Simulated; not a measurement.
**Cd_Ga in GaN (P6_3mc), charge +1**

How does the lattice of GaN (P6_3mc) respond to Cd_Ga at charge +1, and which states lie at the filling edge? The model is a cell of 72 host atoms with 1 Ga taken out and 1 Cd put in.

Main program and level: unnamed code; plane-wave PAW DFT, r2SCAN; relaxation and single points of a defect supercell at fixed charge in a uniform background.

### Step 1. The starting structure

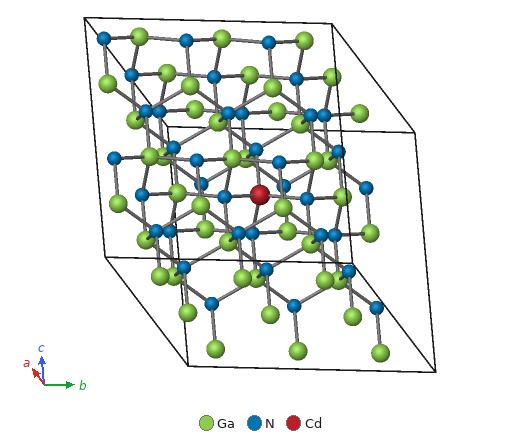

The starting structure, seen from a free direction (gallium green, nitrogen blue, cadmium red). Some periodic images of atoms are drawn too.

The cell holds 72 atoms: 35 Ga, 36 N and 1 Cd. Cell: a = 9.550 Å, b = 9.550 Å, c = 10.368 Å, α = 90.0°, β = 90.0°, γ = 120.0°. It derives from GaN (space group P6_3mc). Nearest the centre at fractional (0.444, 0.556, 0.500): Cd34 at 0.00 Å, N11 at 1.95 Å, N43 at 1.95 Å, N35 at 1.95 Å, N40 at 1.95 Å, Ga9 at 3.18 Å, Ga13 at 3.18 Å, Ga41 at 3.18 Å. The cell carries charge +1.

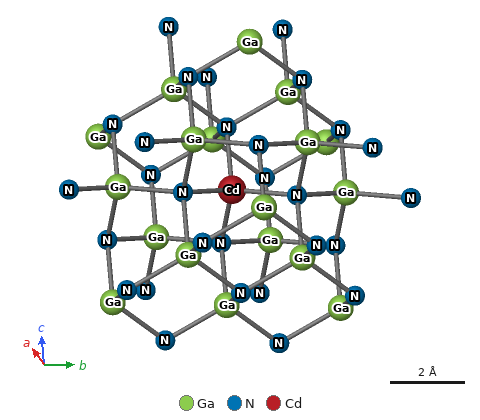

The atoms within 5 Å of the centre.

Structure file:

```xyz
72
Lattice="9.5498 0.0000 0.0000 -4.7749 8.2704 0.0000 0.0000 0.0000 10.3677" Properties=species:S:1:pos:R:3 pbc="T T T"
Ga    1.5916    0.9189    2.5873
Ga    0.0000    1.8379    5.1792
N     1.5916    0.9189    4.5405
N     0.0000    1.8379    1.9486
Ga    1.5916    0.9189    7.7711
Ga    0.0000    1.8379   10.3630
N     1.5916    0.9189    9.7243
N     0.0000    1.8379    7.1324
Ga    0.0000    3.6757    2.5873
Ga   -1.5916    4.5947    5.1792
N     0.0000    3.6757    4.5405
N    -1.5916    4.5947    1.9486
Ga    0.0000    3.6757    7.7711
Ga   -1.5916    4.5947   10.3630
N     0.0000    3.6757    9.7243
N    -1.5916    4.5947    7.1324
Ga   -1.5916    6.4325    2.5873
Ga   -3.1833    7.3515    5.1792
N    -1.5916    6.4325    4.5405
N    -3.1833    7.3515    1.9486
Ga   -1.5916    6.4325    7.7711
Ga   -3.1833    7.3515   10.3630
N    -1.5916    6.4325    9.7243
N    -3.1833    7.3515    7.1324
Ga    4.7749    0.9189    2.5873
Ga    3.1833    1.8379    5.1792
N     4.7749    0.9189    4.5405
N     3.1833    1.8379    1.9486
Ga    4.7749    0.9189    7.7711
Ga    3.1833    1.8379   10.3630
N     4.7749    0.9189    9.7243
N     3.1833    1.8379    7.1324
Ga    3.1833    3.6757    2.5873
Cd    1.5916    4.5947    5.1792
N     3.1833    3.6757    4.5405
N     1.5916    4.5947    1.9486
Ga    3.1833    3.6757    7.7711
Ga    1.5916    4.5947   10.3630
N     3.1833    3.6757    9.7243
N     1.5916    4.5947    7.1324
Ga    1.5916    6.4325    2.5873
Ga    0.0000    7.3515    5.1792
N     1.5916    6.4325    4.5405
N     0.0000    7.3515    1.9486
Ga    1.5916    6.4325    7.7711
Ga    0.0000    7.3515   10.3630
N     1.5916    6.4325    9.7243
N     0.0000    7.3515    7.1324
Ga    7.9582    0.9189    2.5873
Ga    6.3665    1.8379    5.1792
N     7.9582    0.9189    4.5405
N     6.3665    1.8379    1.9486
Ga    7.9582    0.9189    7.7711
Ga    6.3665    1.8379   10.3630
N     7.9582    0.9189    9.7243
N     6.3665    1.8379    7.1324
Ga    6.3665    3.6757    2.5873
Ga    4.7749    4.5947    5.1792
N     6.3665    3.6757    4.5405
N     4.7749    4.5947    1.9486
Ga    6.3665    3.6757    7.7711
Ga    4.7749    4.5947   10.3630
N     6.3665    3.6757    9.7243
N     4.7749    4.5947    7.1324
Ga    4.7749    6.4325    2.5873
Ga    3.1833    7.3515    5.1792
N     4.7749    6.4325    4.5405
N     3.1833    7.3515    1.9486
Ga    4.7749    6.4325    7.7711
Ga    3.1833    7.3515   10.3630
N     4.7749    6.4325    9.7243
N     3.1833    7.3515    7.1324
```

Known beforehand: the electronic dielectric constant, (5.83, 5.83, 6.02), and the static one, (10.10, 10.10, 11.19), computed on the host (DFPT, PBEsol, on the r2SCAN cell), and a cell off the functional's own equilibrium shifts the ionic part.

The cell's shortest repeat is 9.5 Å.

The run is spin-polarised, with the moment locked to 2 μB.

### Step 2. Geometry, r2SCAN

Random displacements of about 0.05 Å break the site symmetry at the start, so that the relaxation can reach a distorted minimum if there is one. Forces are taken at one point at (¼, ¼, ¼). The cell holds 1 electron fewer than the neutral one, with a uniform background that keeps it neutral on the whole. The moment is locked at 2 μB to get this spin state; other moments, where tried, are runs of their own.

Input file qp1_M2.relax/input.yaml:

```yaml
crystal:
  lattice:
    - [3.18327254, 0.0, 0.0]
    - [-1.59163627, 2.75679489, 0.0]
    - [0.0, 0.0, 5.18383161]
  atoms:
    - { symbol: Ga, position: [0.66666667, 0.33333333, 0.49910624] }
    - { symbol: Ga, position: [0.33333333, 0.66666667, 0.99910624] }
    - { symbol: "N", position: [0.66666667, 0.33333333, 0.87589376] }
    - { symbol: "N", position: [0.33333333, 0.66666667, 0.37589376] }
  supercell: [3, 3, 2]
  defects: [{ substitution: { at: 33, symbol: Cd } }]
total_charge: 1
basis:
  ecutwfc: 500
  xc_grid: 2
hamiltonian:
  xc: r2scan
  pseudopotentials: { kind: paw, paw: { folder: soft_1 } }
kpoints:
  mp_grid: { grid: [1, 1, 1], shift: [0.25, 0.25, 0.25] }
magnetization:
  spin_polarized: true
  initial_magnetization: 2
  spin_locking: { lock_magnetization: hard }
scf:
  occupations: { method: fixed }
  max_iter: 100
output:
  forces: true
  charged_corrections: { epsilon: [5.83, 5.83, 6.02], static_epsilon: [10.1, 10.1, 11.19] }
relax:
  f_tol: 0.02
  max_steps: 80
  random_displacement: { amplitude: 0.05, seed: 2108 }
checkpoint:
  write: "../qp1_M2.relax.run"
  compress: false
  write_wavefunctions: true
  write_every: 100000
```

The run is started by

```sh
$ dft run input.yaml --threads 4 --pin off --max-ram 15073MiB --backend cpu --events-out ev --progress --plain --runs-dir out
```

Numbers of over 12 decimals in the logs are rounded to 6 here.

The program printed:

```text
[... repeated set-up lines and file paths are left out, and long positions are rounded to six places ...]
Warning: This run holds its total moment fixed (magnetization.spin_locking.lock_magnetization: hard) and mixes its density by anderson or broyden (scf.mixing.algorithm, typed or taken by auto). [...]
Engine: dft, aarch64-unknown-linux-gnu
Pseudopotentials: kind: paw
Pseudopotential: Ga, paw, valence charge 13, recommended cutoff 500 eV (meta_gga), soft_1/Ga.paw
Pseudopotential: N, paw, valence charge 5, recommended cutoff 500 eV (meta_gga), soft_1/N.paw
Pseudopotential: Cd, paw, valence charge 20, recommended cutoff 500 eV (meta_gga), soft_1/Cd.paw
Functional definition: r2SCAN
  parameter k0 = 0.174
  parameter k1 = 0.065
  parameter a1 = 4.9479
  exchange = r2scan_x(k0 = k0, k1 = k1, a1 = a1)
  correlation = r2scan_c
Crystal: 72 atoms, lattice volume = 818.845 Å³
Basis set: ecut = 500 eV, 20899 PW (Γ), exchange–correlation on 144×144×160 points (8 copies of the dense FFT grid, shifted against one another)
Bands: 400, of which v1, the nominal top of the filled ones, is band 327 counted from 1 (326 counted from 0)
Symmetry: 1 space group operations
k-points: 1
Non-local potential: Ga, projectors of the file, l = 0: 2, l = 1: 2, l = 2: 3, l = 3: 1
Non-local potential: N, projectors of the file, l = 0: 2, l = 1: 2, l = 2: 1
Non-local potential: Cd, projectors of the file, l = 0: 3, l = 1: 2, l = 2: 2, l = 3: 1
PAW form: soft (Blöchl's): semilocal exchange-correlation on the pseudo side does not see the compensation charge
PAW frozen core: Ga, regenerated for the run's functional (the file was generated under x = pbe(κ = 0.804, μ = 0.219515), c = pbe(β = 0.066725))
PAW frozen core: N, regenerated for the run's functional (the file was generated under x = pbe(κ = 0.804, μ = 0.219515), c = pbe(β = 0.066725))
PAW frozen core: Cd, regenerated for the run's functional (the file was generated under x = pbe(κ = 0.804, μ = 0.219515), c = pbe(β = 0.066725))
PAW one-centre angular grid: Ga, 590 points (default); XC on 160 Gauss nodes
PAW one-centre angular grid: N, 302 points (default); XC on 160 Gauss nodes
PAW one-centre angular grid: Cd, 590 points (default); XC on 160 Gauss nodes
Initial density: superposition of atomic densities (chi_scale 0.1, normalization cell, long waves kept (reshape's long-wave potential 0.21 eV rms))
Starting moments: Σ|m| = 2 μB on 72 of 72 sites
Initial wavefunctions: pseudopotential atomic-orbital guess
Functional: x = r2scan, c = r2scan; τ floored in thin density (d = 2e-4 eV/Å³)
SCF iter   1: F=—  HF=-154849.573197 eV  |F-HF|=—  |Δ(HF+E_count)|=         —  Δρ=5.92e-2 (↑5.84e-2 ↓5.92e-2)  dr2=9.03e1  dr2_τ=2.46e0  dr2_m=8.36e-2  M=2.000 μB ∫|m|=2.045 μB  β_m=1.20  ethr=3.10e-3  ⟨swp⟩=4.0  Hψ=2109  notcnv=0  defer=136
preconditioner: auto → Resta (q_TF=auto, 2.628 Å⁻¹)  ε∞=4.4  [insulator: Δε(μ)=0.144 eV  Ē_g=17.799 eV  n_scr=236 (ndim 8)  ℏωp=33.0 eV  f_vac=0.000  ε∞_Penn≈4.4]
spin=Collinear: Resta preconditioning applied to the charge; magnetization (m = ρ↑ − ρ↓) channel mixes plain (no charge-response kernel on spin).
SCF iter   2: F=—  HF=-154834.297497 eV  |F-HF|=—  |Δ(HF+E_count)|=    1.53e1  Δρ=3.78e-2 (↑3.78e-2 ↓3.75e-2)  dr2=3.19e1  dr2_τ=1.45e-1  dr2_m=1.00e-1  M=2.000 μB ∫|m|=2.435 μB  β_m=1.20  ethr=3.10e-3  ⟨swp⟩=2.0  Hψ=1520  notcnv=0  defer=140  κ⁻¹=1.0e0(r=1)
SCF iter   3: F=—  HF=-154831.530279 eV  |F-HF|=—  |Δ(HF+E_count)|=    2.77e0  Δρ=1.83e-2 (↑1.79e-2 ↓1.83e-2)  dr2=6.12e0  dr2_τ=3.84e-2  dr2_m=3.35e-2  M=2.000 μB ∫|m|=2.409 μB  β_m=1.20  ethr=3.10e-3  ⟨swp⟩=2.0  Hψ=1306  notcnv=0  defer=138  κ⁻¹=1.1e-1(r=2)
SCF iter   4: F=—  HF=-154831.475669 eV  |F-HF|=—  |Δ(HF+E_count)|=   5.46e-2  Δρ=9.58e-3 (↑9.58e-3 ↓9.46e-3)  dr2=1.71e0  dr2_τ=1.71e-2  dr2_m=7.71e-3  M=2.000 μB ∫|m|=2.307 μB  β_m=1.20  ethr=9.36e-4  ⟨swp⟩=2.0  Hψ=887  notcnv=0  defer=138  κ⁻¹=1.8e-2(r=3)
SCF iter   5: F=—  HF=-154831.393408 eV  |F-HF|=—  |Δ(HF+E_count)|=   8.23e-2  Δρ=4.24e-3 (↑4.17e-3 ↓4.24e-3)  dr2=4.03e-1  dr2_τ=5.29e-3  dr2_m=2.70e-3  M=2.000 μB ∫|m|=2.330 μB  β_m=1.20  ethr=2.61e-4  ⟨swp⟩=2.0  Hψ=672  notcnv=0  defer=142  κ⁻¹=8.3e-3(r=4)
SCF iter   6: F=—  HF=-154831.419871 eV  |F-HF|=—  |Δ(HF+E_count)|=   2.65e-2  Δρ=2.14e-3 (↑1.84e-3 ↓2.14e-3)  dr2=7.23e-2  dr2_τ=6.66e-4  dr2_m=1.88e-3  M=2.000 μB ∫|m|=2.330 μB  β_m=1.20  ethr=6.17e-5  ⟨swp⟩=3.0  Hψ=1318  notcnv=0  defer=142  κ⁻¹=6.2e-4(r=5)
SCF iter   7: F=—  HF=-154831.442579 eV  |F-HF|=—  |Δ(HF+E_count)|=   2.27e-2  Δρ=1.48e-3 (↑1.48e-3 ↓1.39e-3)  dr2=2.90e-2  dr2_τ=1.82e-4  dr2_m=2.56e-4  M=2.000 μB ∫|m|=2.315 μB  β_m=1.20  ethr=1.11e-5  ⟨swp⟩=2.5  Hψ=1101  notcnv=0  defer=142  κ⁻¹=3.0e-4(r=6)
SCF iter   8: F=—  HF=-154831.458647 eV  |F-HF|=—  |Δ(HF+E_count)|=   1.61e-2  Δρ=7.98e-4 (↑6.93e-4 ↓7.98e-4)  dr2=1.06e-2  dr2_τ=7.92e-5  dr2_m=2.50e-4  M=2.000 μB ∫|m|=2.317 μB  β_m=1.20  ethr=4.43e-6  ⟨swp⟩=2.5  Hψ=1322  notcnv=0  defer=142  κ⁻¹=8.1e-5(r=7)
SCF iter   9: F=—  HF=-154831.459907 eV  |F-HF|=—  |Δ(HF+E_count)|=   1.26e-3  Δρ=1.36e-4 (↑1.32e-4 ↓1.36e-4)  dr2=2.87e-4  dr2_τ=4.35e-6  dr2_m=1.22e-5  M=2.000 μB ∫|m|=2.325 μB  β_m=1.20  ethr=1.63e-6  ⟨swp⟩=2.5  Hψ=1322  notcnv=0  defer=142  κ⁻¹=9.8e-6(r=8)
SCF iter  10: F=—  HF=-154831.460732 eV  |F-HF|=—  |Δ(HF+E_count)|=   8.24e-4  Δρ=1.01e-4 (↑1.01e-4 ↓1.01e-4)  dr2=1.05e-4  dr2_τ=1.42e-6  dr2_m=9.46e-7  M=2.000 μB ∫|m|=2.322 μB  β_m=1.20  ethr=4.38e-8  ⟨swp⟩=2.0  Hψ=1380  notcnv=0  defer=132  κ⁻¹=4.5e-6(r=8)
SCF iter  11: F=—  HF=-154831.461105 eV  |F-HF|=—  |Δ(HF+E_count)|=   3.74e-4  Δρ=5.77e-5 (↑5.73e-5 ↓5.77e-5)  dr2=3.73e-5  dr2_τ=4.53e-7  dr2_m=2.90e-7  M=2.000 μB ∫|m|=2.320 μB  β_m=1.20  ethr=1.60e-8  ⟨swp⟩=2.0  Hψ=1319  notcnv=0  defer=132  κ⁻¹=4.6e-6(r=8)
SCF iter  12: F=—  HF=-154831.461247 eV  |F-HF|=—  |Δ(HF+E_count)|=   1.42e-4  Δρ=3.10e-5 (↑2.98e-5 ↓3.10e-5)  dr2=1.31e-5  dr2_τ=1.40e-7  dr2_m=1.58e-7  M=2.000 μB ∫|m|=2.321 μB  β_m=1.20  ethr=5.70e-9  ⟨swp⟩=2.0  Hψ=1314  notcnv=0  defer=132  κ⁻¹=6.4e-6(r=8)
SCF iter  13: F=-154831.461274 eV  HF=-154831.461273 eV  |F-HF|=8.46e-7  |Δ(HF+E_count)|=   2.64e-5  Δρ=1.74e-5 (↑1.68e-5 ↓1.74e-5)  dr2=5.46e-6  dr2_τ=3.96e-8  dr2_m=6.22e-8  M=2.000 μB ∫|m|=2.320 μB  ethr=1.53e-9  ⟨swp⟩=3.0  Hψ=2108  notcnv=0
SCF 1 converged in 13 iterations: F = -154831.461274 eV  dr2 = 5.46e-6
  greatest PAW one-centre occupation: 1.002 electrons in one spin orbital (limit 2), on the Cd atom at site 33 (counted from 0), in its partial waves of l = 0
[...]
SCF iter   4: F=—  HF=-154834.953190 eV  |F-HF|=—  |Δ(HF+E_count)|=   5.54e-4  Δρ=2.17e-5 (↑2.08e-5 ↓2.17e-5)  dr2=8.67e-6  dr2_τ=5.17e-8  dr2_m=5.84e-8  M=2.000 μB ∫|m|=2.373 μB  β_m=1.20  ethr=4.72e-9  ⟨swp⟩=2.5  Hψ=1240  notcnv=0  defer=132  κ⁻¹=7.4e-3(r=3)
SCF iter   5: F=—  HF=-154834.953192 eV  |F-HF|=—  |Δ(HF+E_count)|=   1.75e-6  Δρ=9.90e-6 (↑8.02e-6 ↓9.90e-6)  dr2=1.81e-6  dr2_τ=3.05e-8  dr2_m=1.14e-7  M=2.000 μB ∫|m|=2.373 μB  β_m=1.20  ethr=1.33e-9  ⟨swp⟩=2.0  Hψ=1282  notcnv=0  defer=132  κ⁻¹=2.2e-3(r=4)
SCF iter   6: F=—  HF=-154834.953193 eV  |F-HF|=—  |Δ(HF+E_count)|=   6.10e-7  Δρ=5.71e-6 (↑4.99e-6 ↓5.71e-6)  dr2=9.04e-7  dr2_τ=5.24e-9  dr2_m=1.37e-8  M=2.000 μB ∫|m|=2.373 μB  β_m=1.20  ethr=2.76e-10  ⟨swp⟩=2.0  Hψ=1282  notcnv=0  defer=132  κ⁻¹=5.7e-4(r=5)
SCF iter   7: F=—  HF=-154834.953193 eV  |F-HF|=—  |Δ(HF+E_count)|=   1.70e-7  Δρ=3.35e-6 (↑3.06e-6 ↓3.35e-6)  dr2=2.78e-7  dr2_τ=3.17e-9  dr2_m=1.31e-8  M=2.000 μB ∫|m|=2.373 μB  β_m=1.20  ethr=1.38e-10  ⟨swp⟩=2.0  Hψ=1282  notcnv=0  defer=132  κ⁻¹=2.3e-4(r=6)
SCF iter   8: F=—  HF=-154834.953193 eV  |F-HF|=—  |Δ(HF+E_count)|=   3.10e-8  Δρ=1.55e-6 (↑1.31e-6 ↓1.55e-6)  dr2=4.99e-8  dr2_τ=4.35e-10  dr2_m=1.23e-9  M=2.000 μB ∫|m|=2.373 μB  β_m=1.20  ethr=1.53e-11  ⟨swp⟩=3.0  Hψ=2114  notcnv=0  κ⁻¹=7.6e-5(r=7)
SCF iter   9: F=-154834.953193 eV  HF=-154834.953193 eV  |F-HF|=7.68e-9  |Δ(HF+E_count)|=   1.34e-9  Δρ=5.65e-7 (↑5.32e-7 ↓5.65e-7)  dr2=7.22e-9  dr2_τ=9.30e-11  dr2_m=3.16e-10  M=2.000 μB ∫|m|=2.373 μB  ethr=7.63e-12  ⟨swp⟩=3.0  Hψ=1965  notcnv=0
SCF 7 converged in 9 iterations: F = -154834.953193 eV  dr2 = 7.22e-9
relax step   7: F+E_penalty+E_count = -154834.95319296 eV  Δ(F+E_penalty+E_count) = -2.186e-4 eV  max|allowed force component| = 6.185e-3 eV/Å  Δτ_max = 0.0022 Å  (9 SCF iters, accepted)
NSCF: frozen V_eff on 1 k-points
the band table was solved once a step of the walk had ended and its energy, with any forces and stress, was formed, with the checks that follow a solve (2940 applications of the Hamiltonian). They found nothing against the state; [...]
iter 1 solved again at ethr=1.10e-12 eV; its pass at ethr=3.10e-3 eV (dr2=7.22e-9 eV) is discarded
SCF iter   1: F=—  HF=-154834.953193 eV  |F-HF|=—  |Δ(HF+E_count)|=         —  Δρ=5.65e-7 (↑5.32e-7 ↓5.65e-7)  dr2=7.23e-9  dr2_τ=9.35e-11  dr2_m=3.16e-10  M=2.000 μB ∫|m|=2.373 μB  β_m=1.20  ethr=1.10e-12  ⟨swp⟩=2.0  Hψ=2870  notcnv=0
SCF iter   2: F=-154834.953193 eV  HF=-154834.953193 eV  |F-HF|=4.31e-9  |Δ(HF+E_count)|=   5.01e-9  Δρ=3.92e-7 (↑3.59e-7 ↓3.92e-7)  dr2=4.18e-9  dr2_τ=2.56e-11  dr2_m=3.40e-11  M=2.000 μB ∫|m|=2.373 μB  ethr=1.10e-12  ⟨swp⟩=2.0  Hψ=1462  notcnv=0
SCF 8 converged in 2 iterations: F = -154834.953193 eV  dr2 = 4.18e-9
NSCF: frozen V_eff on 1 k-points
the band table was solved once a step of the walk had ended and its energy, with any forces and stress, was formed, with the checks that follow a solve (2250 applications of the Hamiltonian). They found nothing against the state; [...]
SCF converged after 2 iterations
Stability not checked: this state was not tested for a lower state beside it, because the mixer in use, unlike msr1, does not test its closes by its own steps (another_mixer; see scf.mixing.algorithm and scf.lower_state_search)
Magnetization: 2.0000 μB (328.0000 up, 326.0000 down)
Absolute magnetization: 2.3769 μB (∫|ρ↑−ρ↓|, with the PAW one-centre terms)
Spin contamination: 0.0117 ħ² per cell (⟨S²⟩ above its minimum at these occupations)
Per-site moments (μB) at R_I (Å): [(0.000360735, 0.800110), (0.00096381, 0.782582), (0.020192, 0.798166), [... 69 left out ...]
Free energy (F): -154834.953193 eV
Harris-Foulkes:  -154834.953193 eV  (|F-HF|=4.31e-9)
Internal energy: -154834.953193 eV  (E = F + TS)
E sigma→0 (E₀):  -154834.953193 eV
Fermi energy:    9.274829 (↑ 9.274829, ↓ 9.262268) eV
--- Per-component energies (eV) ---
  E_band       = -904.236776
  E_kinetic    = 8975.743984
  E_local      = -52715.014960  (includes V_loc(G=0)·N_el)
  E_nonlocal   = -1698.478757
  E_hartree    = 32928.981365
  E_xc         = -4254.959886
  E_vxc        = -5189.900827  (∫ρ·V_xc dr)
  E_paw        = -79198.590766  (= ΣΔE_a)
  E_vpaw       = -16420.581494  (= ΣTr[D̂ρ^β])
  E_aug_tail   = 0.000812  (compensation charges beyond the density's cutoff)
  E_vtau       = 286.031878  (kinetic-family band-sum trace: ∫τ·v_τ [+ j·A + Jᵃ·Aᵃ] dr)
  E_ewald      = -58848.148601
  E_core_change = -24.486384  (= ΣΔE_core)
  E_smearing   = -0.000000  (= −TS)
  E_closure    = 0.000000  (closes the sum)
  E_deformation_potential = 18.216183  (in the stress; not in F)
  Σ components = -154834.953193   (vs F -154834.953193, Δ=0.00e0)
--- Forces (eV/Å), atoms counted from 1 ---
  atom   1  Ga     0.00005641    -0.00014290     0.00255304
  atom   2  Ga    -0.00147509    -0.00181766    -0.00265228
  [... 6 atoms left out ...]
  atom   9  Ga    -0.00226555    -0.00173526     0.00194064
  [... 1 atom left out ...]
  atom  11  N     -0.00406624     0.00233590    -0.00512175
  [... 1 atom left out ...]
  atom  13  Ga     0.00283548     0.00202595     0.00316104
  [... 19 atoms left out ...]
  atom  33  Ga     0.00089418    -0.00201134    -0.00046618
  atom  34  Cd     0.00395737    -0.00382277     0.00502786
  atom  35  N      0.00132957     0.00033974    -0.00611496
  [... 4 atoms left out ...]
  atom  40  N     -0.00189080     0.00023540    -0.00563901
  atom  41  Ga     0.00085279     0.00088043     0.00094945
  [... 1 atom left out ...]
  atom  43  N     -0.00340094     0.00310737    -0.00503158
  [... 1 atom left out ...]
  atom  45  Ga     0.00008067    -0.00250843     0.00078074
  [... 27 atoms left out ...]
  max |Σ_I F_I| component: 5.42e-3 eV/Å
--- Charged-cell corrections in eV (Makov–Payne, q = +1.000 e, ε = [10.100, 10.100, 11.190]) ---
  F (periodic)     = -154834.953193  (uncorrected; the corrections below are reported, never added to it)
  E_corr1          = +0.209877  (monopole, q²α_M/2ε̄L, of the cell on which ε is isotropic)
  F Makov-Payne    = -154834.743316  (F + E_corr1; no measured alignment; for a localised charge, not one spread in a band: unchecked)
  no potential alignment in this run, which stands beside a crystal: run the host's input off dft write-host-input, and read the two finished runs by dft place-levels (neither reads a slab, a wire or a sheet, whose cell leaves a vacuum)
--- Band table (eV) ---
  k-point 0 ↑: bands = ["-94.4131", "-54.6230", "-54.5583", "-54.5324", [... 392 left out ...] "18.7946", "18.8383", "18.9216", "19.1230"]
  k-point 0 ↓: bands = ["-94.3124", "-54.5046", "-54.4713", "-54.4476", [... 392 left out ...] "18.8458", "18.8824", "18.9729", "19.1491"]
--- Relaxed structure (7 steps of the walk, 7 accepted, 0 SCFs on fresh bases) ---
  F+E_penalty+E_count = -154834.95319296 eV   max|allowed force component| = 6.185e-3 eV/Å
  atoms:
    - { symbol: Ga, position: [0.222126, 0.110100, 0.249416] }
    - { symbol: Ga, position: [0.107428, 0.218736, 0.500394] }
    [... 6 atoms left out ...]
    - { symbol: Ga, position: [0.218417, 0.441107, 0.247052] }
    [... 1 atom left out ...]
    - { symbol: N, position: [0.197758, 0.430805, 0.432149] }
    [... 1 atom left out ...]
    - { symbol: Ga, position: [0.217659, 0.441421, 0.752945] }
    [... 19 atoms left out ...]
    - { symbol: Ga, position: [0.557106, 0.442090, 0.245497] }
    - { symbol: Cd, position: [0.442161, 0.556936, 0.499040] }
    - { symbol: N, position: [0.567431, 0.432490, 0.431841] }
    [... 4 atoms left out ...]
    - { symbol: N, position: [0.445155, 0.556124, 0.709915] }
    - { symbol: Ga, position: [0.558102, 0.780269, 0.247123] }
    [... 1 atom left out ...]
    - { symbol: N, position: [0.569056, 0.802182, 0.432857] }
    [... 1 atom left out ...]
    - { symbol: Ga, position: [0.558972, 0.782654, 0.753765] }
    [... 27 atoms left out ...]
```

It took 8 min on 4 threads of Arm Neoverse V2, shared host; peak memory 4.8 GiB; 32 min of CPU time.

(Part 1 of 2 ends here.)

[Logs are printed without paths, hosts, clocks, repeated set-up lines and the standing remarks that a program may print on its own settings, such as how far it seeks lower states.]

[Hosts, paths, dates, database ids (printed as entryN), source tags and the programs' standing remarks are cut or masked in the printed files.]

[A defect's name tells the site on which it was built; relaxed atoms can leave that site.]

[For some hosts the program warned that the k-mesh of the response run may be too coarse for force constants and the static dielectric constant; such warnings are not shown here.]
